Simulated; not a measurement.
Geometry relaxation, with input and output: Sn3Sb3Si8C8 (part 1 of 3)

- system: Sn3Sb3Si8C8 (interface cell, 22 atoms in the cell)
- method: DFT PBE, scalar-relativistic, plane waves, PAW, no spin polarisation

The structure derives from an entry of the Crystallography Open Database. It belongs to a series of runs on one base structure; here: film shifted by (0, 0) in the plane. Figures and captions count atoms from 1; the log counts them from 0 in places.

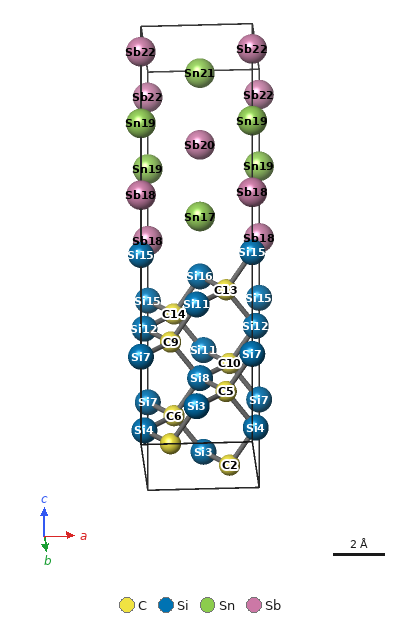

Fig. 1: The starting structure (ball-and-stick view of the cell of the calculation, seen at an oblique angle; atoms are numbered from 1 in the order of the input). An atom can appear more than once, as a periodic image.

**Summary**

| quantity | value |
| --- | --- |
| outcome | converged |
| electrons treated | 151 |
| free energy | −44618.6815 eV |
| Fermi energy | 10.038 eV |
| gap on the k-point mesh | none (metallic) |
| final volume | 344.67 Å³ |
| largest force (length of the vector) at the end | 0.004 eV/Å |
| hardware | 4 threads of Intel Xeon (Granite Rapids), 32 GiB of memory available, shared host |
| wall time | 7 min (CPU time 28 min) |
| peak memory | 1.7 GiB |

**Input file**
```yaml
crystal:
  lattice:
    - [4.3797281959, 0.0, 0.0]
    - [0.0, 4.3797281959, 0.0]
    - [0.0, 0.0, 18.0066197077]
  atoms:
    - { symbol: C, position: [0.25, 0.25, 0.0277675659] }
    - { symbol: C, position: [-0.25, 0.75, 0.0277675659] }
    - { symbol: Si, position: [-0.5, 0.0, 0.0885747617] }
    - { symbol: Si, position: [0.0, 0.5, 0.0885747617] }
    - { symbol: C, position: [-0.25, 0.25, 0.1493819574] }
    - { symbol: C, position: [-0.75, 0.75, 0.1493819574] }
    - { symbol: Si, position: [-1.0, 0.0, 0.2101891531] }
    - { symbol: Si, position: [-0.5, 0.5, 0.2101891531] }
    - { symbol: C, position: [-0.75, 0.25, 0.2709963488] }
    - { symbol: C, position: [-1.25, 0.75, 0.2709963488] }
    - { symbol: Si, position: [-1.5, 0.0, 0.3318035446] }
    - { symbol: Si, position: [-1.0, 0.5, 0.3318035446] }
    - { symbol: C, position: [-1.25, 0.25, 0.3926107403] }
    - { symbol: C, position: [-1.75, 0.75, 0.3926107403] }
    - { symbol: Si, position: [-2.0, 0.0, 0.453417936] }
    - { symbol: Si, position: [-1.5, 0.5, 0.453417936] }
    - { symbol: Sn, position: [-1.5, 0.5, 0.5966985763] }
    - { symbol: Sb, position: [-1.0, 1.0, 0.5966985763] }
    - { symbol: Sn, position: [-2.0007461431, -0.0007461431, 0.7680826413] }
    - { symbol: Sb, position: [-1.5007461431, 0.4992538569, 0.7680826413] }
    - { symbol: Sn, position: [-2.5014922862, -0.5014922862, 0.9394667063] }
    - { symbol: Sb, position: [-2.0014922862, -0.0014922862, 0.9394667063] }
basis:
  ecutwfc: 420
kpoints:
  mp_grid: { grid: [8, 8, 2] }
hamiltonian:
  xc: pbe
scf:
  occupations: { method: gaussian, width: 0.1 }
output:
  forces: true
  stress: true
  eigenvalues: true
  populations: true
  write_density: true
  write_potential: true
  elf: true
  volumetric_format: npy
relax:
  adjacent_minimum: "off"
  f_tol: 0.02
  max_steps: 70
  cell: { fix: [a, b, gamma, alpha, beta], stress_tol: 0.15 }
```

Run as:
```bash
dft run input.yaml --threads 4 --pin off --max-ram 10240MiB --backend cpu --events-out ev --progress --plain --runs-dir out
```

**Log**
```
Engine: dft, x86_64-unknown-linux-gnu
Pseudopotentials: kind: paw
Pseudopotential: C, paw, valence charge 4, recommended cutoff 420 eV (normal), C.paw
Pseudopotential: Si, paw, valence charge 4, recommended cutoff 420 eV (normal), Si.paw
Pseudopotential: Sn, paw, valence charge 14, recommended cutoff 420 eV (normal), Sn.paw
Pseudopotential: Sb, paw, valence charge 15, recommended cutoff 420 eV (normal), Sb.paw
Functional definition: PBE
  parameter kappa = 0.804
  parameter beta = 0.06672455060314922
  exchange = pbe_x(kappa = kappa, mu = beta*pi^2/3)
  correlation = pbe_c(beta = beta)
Crystal: 22 atoms, lattice volume = 345.403 Å³
Basis set: ecut = 420 eV, 6805 PW (Γ), exchange–correlation on 60×60×250 points (8 copies of the dense FFT grid, shifted against one another)
Bands: 98, of which v1, the nominal top of the filled ones, is band 76 counted from 1 (75 counted from 0)
Symmetry: 2 space group operations
Space group: Cm (ITA 8), of the structure as read, at distance tolerance 7.0e-5 Å
k-points: 42 of 128 (time reversal used)
Non-local potential: C, projectors of the file, l = 0: 2, l = 1: 2, l = 2: 1
Non-local potential: Si, projectors of the file, l = 0: 2, l = 1: 2, l = 2: 2
Non-local potential: Sn, projectors of the file, l = 0: 2, l = 1: 2, l = 2: 2, l = 3: 2
Non-local potential: Sb, projectors of the file, l = 0: 2, l = 1: 2, l = 2: 2, l = 3: 2
PAW form: soft (Blöchl's): semilocal exchange-correlation on the pseudo side does not see the compensation charge
PAW one-centre angular grid: C, 110 points (default); XC on 64 Gauss nodes
PAW one-centre angular grid: Si, 110 points (default); XC on 64 Gauss nodes
PAW one-centre angular grid: Sn, 590 points (default); XC on 64 Gauss nodes
PAW one-centre angular grid: Sb, 590 points (default); XC on 64 Gauss nodes
Initial density: superposition of atomic densities (neutral atoms: chi_scale 0, normalization atom), corrected by the library's trained network
Initial wavefunctions: pseudopotential atomic-orbital guess
Functional: x = pbe(κ = 0.804, μ = 0.2195149727645171), c = pbe(β = 0.06672455060314922)
SCF iter   1: F=—  HF=-44617.650785 eV  |F-HF|=—  |Δ(HF+E_count)|=         —  Δρ=2.84e-3  dr2=1.71e-1  ethr=1.77e-3  ⟨swp⟩=9.0  Hψ=19866  notcnv=0  defer=139
preconditioner: auto → Kerker (q_TF=auto, 2.377 Å⁻¹)  [metal: Δε(μ)=0.020 eV  Ē_g=13.590 eV  σ=0.100 eV  W_gap=0.11  n_scr=84 (ndim 8)  ℏωp=22.0 eV  f_vac=0.000  D(μ)=6.39/eV (n_scr^D=38)]
SCF iter   2: F=—  HF=-44617.642844 eV  |F-HF|=—  |Δ(HF+E_count)|=   7.94e-3  Δρ=1.63e-3  dr2=1.31e-1  ethr=1.13e-4  ⟨swp⟩=1.0  Hψ=4746  notcnv=0  defer=172
SCF iter   3: F=—  HF=-44617.637460 eV  |F-HF|=—  |Δ(HF+E_count)|=   5.38e-3  Δρ=7.04e-4  dr2=2.93e-2  ethr=8.66e-5  ⟨swp⟩=1.0  Hψ=3434  notcnv=0  defer=172
SCF iter   4: F=—  HF=-44617.635283 eV  |F-HF|=—  |Δ(HF+E_count)|=   2.18e-3  Δρ=3.79e-4  dr2=1.14e-2  ethr=1.94e-5  ⟨swp⟩=1.0  Hψ=3432  notcnv=0  defer=172
SCF iter   5: F=—  HF=-44617.634426 eV  |F-HF|=—  |Δ(HF+E_count)|=   8.57e-4  Δρ=2.39e-4  dr2=2.44e-3  ethr=7.54e-6  ⟨swp⟩=1.8  Hψ=3547  notcnv=0  defer=172
SCF iter   6: F=—  HF=-44617.634230 eV  |F-HF|=—  |Δ(HF+E_count)|=   1.96e-4  Δρ=1.83e-4  dr2=8.06e-4  ethr=1.61e-6  ⟨swp⟩=2.0  Hψ=4230  notcnv=0  defer=172
SCF iter   7: F=—  HF=-44617.634185 eV  |F-HF|=—  |Δ(HF+E_count)|=   4.50e-5  Δρ=5.86e-5  dr2=8.63e-5  ethr=5.34e-7  ⟨swp⟩=2.0  Hψ=3926  notcnv=0  defer=172
SCF iter   8: F=—  HF=-44617.634036 eV  |F-HF|=—  |Δ(HF+E_count)|=   1.48e-4  Δρ=2.94e-5  dr2=3.17e-5  ethr=5.72e-8  ⟨swp⟩=2.0  Hψ=5298  notcnv=0  defer=187
SCF iter   9: F=—  HF=-44617.634035 eV  |F-HF|=—  |Δ(HF+E_count)|=   1.44e-6  Δρ=9.70e-6  dr2=3.07e-6  ethr=2.10e-8  ⟨swp⟩=1.2  Hψ=3441  notcnv=0  defer=187
SCF iter  10: F=—  HF=-44617.634035 eV  |F-HF|=—  |Δ(HF+E_count)|=   1.67e-7  Δρ=3.52e-6  dr2=2.78e-7  ethr=2.03e-9  ⟨swp⟩=2.2  Hψ=4725  notcnv=0  defer=187
SCF iter  11: F=-44617.634035 eV  HF=-44617.634035 eV  |F-HF|=2.32e-8  |Δ(HF+E_count)|=   8.38e-9  Δρ=1.28e-6  dr2=2.87e-8  ethr=6.62e-11  ⟨swp⟩=17.4  Hψ=31939  notcnv=0
SCF 1 converged in 11 iterations: F = -44617.634035 eV  dr2 = 2.87e-8
  greatest PAW one-centre occupation: 0.996 electrons in one spin orbital (limit 2), on the Sb atom at site 21 (counted from 0), in its partial waves of l = 2
relax step   1: F+E_penalty+E_count = -44617.63403482 eV  Δ(F+E_penalty+E_count) = +0.000e0 eV  max|allowed force component| = 1.870e0 eV/Å  Δτ_max = 0.0000 Å  P = +1.431 GPa  Ω = 345.403 Å³  fix = [a, b, alpha, beta, gamma]  reactions: a +2.445, b +2.445 GPa; alpha +0.067, beta +0.067, gamma -1.673 GPa/rad  (11 SCF iters, dr2 threshold 1.00e-7 eV, accepted)
Crystal: 22 atoms, lattice volume = 347.844 Å³
Basis set: ecut = 420 eV, 6861 PW (Γ), exchange–correlation on 60×60×250 points (8 copies of the dense FFT grid, shifted against one another)
Initial density: handed on by an earlier stage of this run
Initial wavefunctions: those handed on with the density
iter 1 solved again at ethr=2.07e-4 eV; its pass at ethr=3.10e-3 eV (dr2=3.12e-1 eV) is discarded
SCF iter   1: F=—  HF=-44617.991102 eV  |F-HF|=—  |Δ(HF+E_count)|=         —  Δρ=7.84e-3  dr2=3.32e-1  ethr=2.07e-4  ⟨swp⟩=4.0  Hψ=19276  notcnv=0  defer=5
preconditioner: auto → Kerker (q_TF=auto, 2.374 Å⁻¹)  [metal: Δε(μ)=0.002 eV  Ē_g=13.642 eV  σ=0.100 eV  W_gap=0.01  n_scr=84 (ndim 8)  ℏωp=21.9 eV  f_vac=0.000  D(μ)=4.05/eV (n_scr^D=12)]
SCF iter   2: F=—  HF=-44617.958955 eV  |F-HF|=—  |Δ(HF+E_count)|=   3.21e-2  Δρ=3.94e-3  dr2=1.11e-1  ethr=2.07e-4  ⟨swp⟩=1.7  Hψ=4271  notcnv=0  defer=2
SCF iter   3: F=—  HF=-44617.949235 eV  |F-HF|=—  |Δ(HF+E_count)|=   9.72e-3  Δρ=8.37e-4  dr2=2.24e-2  ethr=7.34e-5  ⟨swp⟩=1.0  Hψ=4066  notcnv=0  defer=2
SCF iter   4: F=—  HF=-44617.948195 eV  |F-HF|=—  |Δ(HF+E_count)|=   1.04e-3  Δρ=3.61e-4  dr2=6.76e-3  ethr=1.48e-5  ⟨swp⟩=1.0  Hψ=4066  notcnv=0  defer=3
SCF iter   5: F=—  HF=-44617.947717 eV  |F-HF|=—  |Δ(HF+E_count)|=   4.78e-4  Δρ=2.24e-4  dr2=1.72e-3  ethr=4.47e-6  ⟨swp⟩=1.6  Hψ=4125  notcnv=0  defer=3
SCF iter   6: F=—  HF=-44617.947366 eV  |F-HF|=—  |Δ(HF+E_count)|=   3.51e-4  Δρ=1.01e-4  dr2=2.09e-4  ethr=1.14e-6  ⟨swp⟩=1.9  Hψ=4292  notcnv=0  defer=3
SCF iter   7: F=—  HF=-44617.947355 eV  |F-HF|=—  |Δ(HF+E_count)|=   1.07e-5  Δρ=3.72e-5  dr2=1.91e-5  ethr=1.38e-7  ⟨swp⟩=2.0  Hψ=5216  notcnv=0  defer=3
SCF iter   8: F=—  HF=-44617.947355 eV  |F-HF|=—  |Δ(HF+E_count)|=   5.38e-7  Δρ=1.64e-5  dr2=3.76e-6  ethr=1.26e-8  ⟨swp⟩=2.0  Hψ=5591  notcnv=0  defer=3
SCF iter   9: F=-44617.947354 eV  HF=-44617.947355 eV  |F-HF|=2.59e-7  |Δ(HF+E_count)|=   1.14e-7  Δρ=6.45e-6  dr2=4.85e-7  ethr=1.46e-9  ⟨swp⟩=18.9  Hψ=37279  notcnv=0
SCF 2 converged in 9 iterations: F = -44617.947354 eV  dr2 = 4.85e-7
relax step   2: F+E_penalty+E_count = -44617.94735434 eV  Δ(F+E_penalty+E_count) = -3.133e-1 eV  max|allowed force component| = 5.272e-1 eV/Å  Δτ_max = 0.1993 Å  P = +2.200 GPa  Ω = 347.844 Å³  energy of the carried Pulay correction = -2.418e-3 eV  fix = [a, b, alpha, beta, gamma]  reactions: a +2.924, b +2.924 GPa; alpha +0.009, beta +0.009, gamma -2.076 GPa/rad  (9 SCF iters, dr2 threshold 2.20e-6 eV, accepted)
[... from here on the SCF iterations and repeated set-up lines of each step are left out, up to the last step ...]
SCF 3 converged in 8 iterations: F = -44617.979836 eV  dr2 = 1.43e-6
relax step   3: F+E_penalty+E_count = -44617.97983637 eV  Δ(F+E_penalty+E_count) = -3.248e-2 eV  max|allowed force component| = 1.672e-1 eV/Å  Δτ_max = 0.0628 Å  P = +1.807 GPa  Ω = 349.914 Å³  energy of the carried Pulay correction = -4.455e-3 eV  fix = [a, b, alpha, beta, gamma]  reactions: a +2.753, b +2.753 GPa; alpha +0.003, beta +0.003, gamma -1.875 GPa/rad  (8 SCF iters, dr2 threshold 2.20e-6 eV, accepted)
SCF 4 converged in 8 iterations: F = -44617.991303 eV  dr2 = 6.37e-7
relax step   4: F+E_penalty+E_count = -44617.99130300 eV  Δ(F+E_penalty+E_count) = -1.147e-2 eV  max|allowed force component| = 7.238e-2 eV/Å  Δτ_max = 0.0553 Å  P = +1.816 GPa  Ω = 350.576 Å³  energy of the carried Pulay correction = -5.104e-3 eV  fix = [a, b, alpha, beta, gamma]  reactions: a +2.730, b +2.730 GPa; alpha -0.002, beta -0.002, gamma -1.754 GPa/rad  (8 SCF iters, dr2 threshold 1.75e-6 eV, accepted)
SCF 5 converged in 9 iterations: F = -44617.994506 eV  dr2 = 9.24e-8
relax step   5: F+E_penalty+E_count = -44617.99450582 eV  Δ(F+E_penalty+E_count) = -3.203e-3 eV  max|allowed force component| = 5.320e-2 eV/Å  Δτ_max = 0.0587 Å  P = +1.777 GPa  Ω = 351.417 Å³  energy of the carried Pulay correction = -5.927e-3 eV  fix = [a, b, alpha, beta, gamma]  reactions: a +2.629, b +2.629 GPa; alpha -0.004, beta -0.004, gamma -1.696 GPa/rad  (9 SCF iters, dr2 threshold 3.27e-7 eV, accepted)
SCF 6 converged in 8 iterations: F = -44617.996555 eV  dr2 = 4.65e-8
relax step   6: F+E_penalty+E_count = -44617.99655540 eV  Δ(F+E_penalty+E_count) = -2.050e-3 eV  max|allowed force component| = 1.104e-1 eV/Å  Δτ_max = 0.0130 Å  P = +1.740 GPa  Ω = 351.798 Å³  energy of the carried Pulay correction = -6.298e-3 eV  fix = [a, b, alpha, beta, gamma]  reactions: a +2.599, b +2.599 GPa; alpha -0.006, beta -0.006, gamma -1.717 GPa/rad  (8 SCF iters, dr2 threshold 1.77e-7 eV, accepted)
SCF 7 converged in 7 iterations: F = -44618.012018 eV  dr2 = 6.89e-7
relax step   7: F+E_penalty+E_count = -44618.01201816 eV  Δ(F+E_penalty+E_count) = -1.546e-2 eV  max|allowed force component| = 3.107e-1 eV/Å  Δτ_max = 0.0318 Å  P = +1.727 GPa  Ω = 352.045 Å³  energy of the carried Pulay correction = -6.539e-3 eV  fix = [a, b, alpha, beta, gamma]  reactions: a +2.586, b +2.586 GPa; alpha -0.019, beta -0.019, gamma -1.705 GPa/rad  (7 SCF iters, dr2 threshold 7.62e-7 eV, accepted)
SCF 8 converged in 8 iterations: F = -44618.118892 eV  dr2 = 2.10e-6
relax step   8: F+E_penalty+E_count = -44618.11889161 eV  Δ(F+E_penalty+E_count) = -1.069e-1 eV  max|allowed force component| = 7.280e-1 eV/Å  Δτ_max = 0.0850 Å  P = +1.727 GPa  Ω = 352.571 Å³  energy of the carried Pulay correction = -7.052e-3 eV  fix = [a, b, alpha, beta, gamma]  reactions: a +2.642, b +2.642 GPa; alpha -0.040, beta -0.040, gamma -1.697 GPa/rad  (8 SCF iters, dr2 threshold 2.20e-6 eV, accepted)
SCF 9 converged in 10 iterations: F = -44618.448322 eV  dr2 = 7.02e-7
relax step   9: F+E_penalty+E_count = -44618.44832221 eV  Δ(F+E_penalty+E_count) = -3.294e-1 eV  max|allowed force component| = 6.262e-1 eV/Å  Δτ_max = 0.1713 Å  P = +1.911 GPa  Ω = 352.811 Å³  energy of the carried Pulay correction = -7.286e-3 eV  fix = [a, b, alpha, beta, gamma]  reactions: a +3.138, b +3.138 GPa; alpha +0.006, beta +0.006, gamma -1.980 GPa/rad  (10 SCF iters, dr2 threshold 2.20e-6 eV, accepted)
SCF 10 converged in 9 iterations: F = -44618.298612 eV  dr2 = 1.18e-6
relax step  10: F+E_penalty+E_count = -44618.29861229 eV  Δ(F+E_penalty+E_count) = +1.497e-1 eV  max|allowed force component| = 2.105e0 eV/Å  Δτ_max = 0.1950 Å  P = +2.978 GPa  Ω = 351.075 Å³  energy of the carried Pulay correction = -5.592e-3 eV  fix = [a, b, alpha, beta, gamma]  (9 SCF iters, dr2 threshold 2.20e-6 eV, rejected (line search))
SCF 11 converged in 14 iterations: F = -44618.570207 eV  dr2 = 4.45e-10
relax step  11: F+E_penalty+E_count = -44618.57020674 eV  Δ(F+E_penalty+E_count) = -1.219e-1 eV  max|allowed force component| = 3.590e-1 eV/Å  Δτ_max = 0.0942 Å  P = +2.385 GPa  Ω = 350.454 Å³  energy of the carried Pulay correction = -4.985e-3 eV  fix = [a, b, alpha, beta, gamma]  reactions: a +3.767, b +3.767 GPa; alpha +0.076, beta +0.076, gamma -2.287 GPa/rad  (14 SCF iters, accepted)
SCF 12 converged in 9 iterations: F = -44618.631099 eV  dr2 = 4.56e-7
relax step  12: F+E_penalty+E_count = -44618.63109894 eV  Δ(F+E_penalty+E_count) = -6.089e-2 eV  max|allowed force component| = 2.244e-1 eV/Å  Δτ_max = 0.0967 Å  P = +3.064 GPa  Ω = 347.114 Å³  energy of the carried Pulay correction = -1.696e-3 eV  fix = [a, b, alpha, beta, gamma]  reactions: a +4.708, b +4.708 GPa; alpha +0.065, beta +0.065, gamma -2.845 GPa/rad  (9 SCF iters, dr2 threshold 2.20e-6 eV, accepted)
SCF 13 converged in 8 iterations: F = -44618.666409 eV  dr2 = 1.78e-6
relax step  13: F+E_penalty+E_count = -44618.66640900 eV  Δ(F+E_penalty+E_count) = -3.531e-2 eV  max|allowed force component| = 3.182e-1 eV/Å  Δτ_max = 0.1437 Å  P = +3.538 GPa  Ω = 344.145 Å³  energy of the carried Pulay correction = +1.253e-3 eV  fix = [a, b, alpha, beta, gamma]  reactions: a +5.192, b +5.192 GPa; alpha +0.010, beta +0.010, gamma -3.129 GPa/rad  (8 SCF iters, dr2 threshold 2.20e-6 eV, accepted)
SCF 14 converged in 8 iterations: F = -44618.679819 eV  dr2 = 7.36e-7
relax step  14: F+E_penalty+E_count = -44618.67981889 eV  Δ(F+E_penalty+E_count) = -1.341e-2 eV  max|allowed force component| = 1.007e-1 eV/Å  Δτ_max = 0.0741 Å  P = +3.217 GPa  Ω = 345.101 Å³  energy of the carried Pulay correction = +3.007e-4 eV  fix = [a, b, alpha, beta, gamma]  reactions: a +4.913, b +4.913 GPa; alpha -0.048, beta -0.048, gamma -2.857 GPa/rad  (8 SCF iters, dr2 threshold 2.20e-6 eV, accepted)
SCF 15 converged in 7 iterations: F = -44618.681662 eV  dr2 = 6.00e-7
relax step  15: F+E_penalty+E_count = -44618.68166208 eV  Δ(F+E_penalty+E_count) = -1.843e-3 eV  max|allowed force component| = 3.035e-2 eV/Å  Δτ_max = 0.0268 Å  P = +3.358 GPa  Ω = 344.549 Å³  energy of the carried Pulay correction = +8.507e-4 eV  fix = [a, b, alpha, beta, gamma]  reactions: a +5.029, b +5.029 GPa; alpha -0.058, beta -0.058, gamma -2.873 GPa/rad  (7 SCF iters, dr2 threshold 6.33e-7 eV, accepted)
SCF 16 converged in 8 iterations: F = -44618.681593 eV  dr2 = 2.41e-8
relax step  16: F+E_penalty+E_count = -44618.68159304 eV  Δ(F+E_penalty+E_count) = +6.904e-5 eV  max|allowed force component| = 3.756e-2 eV/Å  Δτ_max = 0.0344 Å  P = +3.350 GPa  Ω = 344.615 Å³  energy of the carried Pulay correction = +7.846e-4 eV  fix = [a, b, alpha, beta, gamma]  (8 SCF iters, dr2 threshold 5.76e-8 eV, rejected (line search))
SCF 17 converged in 9 iterations: F = -44618.682079 eV  dr2 = 5.99e-10
relax step  17: F+E_penalty+E_count = -44618.68207880 eV  Δ(F+E_penalty+E_count) = -4.167e-4 eV  max|allowed force component| = 3.551e-3 eV/Å  Δτ_max = 0.0153 Å  P = +3.331 GPa  Ω = 344.674 Å³  energy of the carried Pulay correction = +7.260e-4 eV  fix = [a, b, alpha, beta, gamma]  reactions: a +5.003, b +5.003 GPa; alpha -0.066, beta -0.066, gamma -2.850 GPa/rad  (9 SCF iters, accepted)
Initial wavefunctions: pseudopotential atomic-orbital guess (no wavefunctions were taken with the density)
iter 1 solved again at ethr=1.05e-6 eV; its pass at ethr=3.10e-3 eV (dr2=1.59e-3 eV) is discarded
SCF iter   1: F=—  HF=-44618.681665 eV  |F-HF|=—  |Δ(HF+E_count)|=         —  Δρ=8.68e-6  dr2=1.26e-7  ethr=1.05e-6  ⟨swp⟩=3.4  Hψ=29841  notcnv=0
eigensolver tolerance schedule: the retry pair's looser diagonalisation over-reported the residual by 12582.94 of it (diagonalisation noise at an unbounded share of the residual, at the tolerance the schedule requests for it); recorded, not acted on — ethr = c·dr2/N_el stays at c = 1.0e-1
preconditioner: auto → Kerker (q_TF=auto, 2.378 Å⁻¹)  [metal: Δε(μ)=0.021 eV  Ē_g=13.699 eV  σ=0.100 eV  W_gap=0.12  n_scr=84 (ndim 8)  ℏωp=22.0 eV  f_vac=0.000  D(μ)=2.31/eV (n_scr^D=6)]
SCF iter   2: F=—  HF=-44618.681463 eV  |F-HF|=—  |Δ(HF+E_count)|=   2.02e-4  Δρ=4.72e-6  dr2=3.49e-8  ethr=8.35e-11  ⟨swp⟩=4.0  Hψ=10364  notcnv=0
SCF iter   3: F=—  HF=-44618.681463 eV  |F-HF|=—  |Δ(HF+E_count)|=   2.70e-9  Δρ=3.15e-6  dr2=1.21e-8  ethr=2.31e-11  ⟨swp⟩=2.0  Hψ=6620  notcnv=0
SCF iter   4: F=-44618.681463 eV  HF=-44618.681463 eV  |F-HF|=1.55e-9  |Δ(HF+E_count)|=   1.04e-8  Δρ=5.58e-7  dr2=1.77e-9  ethr=1.31e-12  ⟨swp⟩=10.1  Hψ=27052  notcnv=0
SCF 18 converged in 4 iterations: F = -44618.681463 eV  dr2 = 1.77e-9
relax step  18: F+E_penalty+E_count = -44618.68146290 eV  Δ(F+E_penalty+E_count) = +6.159e-4 eV  max|allowed force component| = 3.555e-3 eV/Å  Δτ_max = 0.0000 Å  P = +3.329 GPa  Ω = 344.674 Å³  fix = [a, b, alpha, beta, gamma]  reactions: a +5.003, b +5.003 GPa; alpha -0.066, beta -0.066, gamma -2.853 GPa/rad  stress off target by 1.80e-2 GPa on what of the cell is left free  SCF on the basis re-selected at this cell (its energy is not comparable with the rows above)  (4 SCF iters)
```
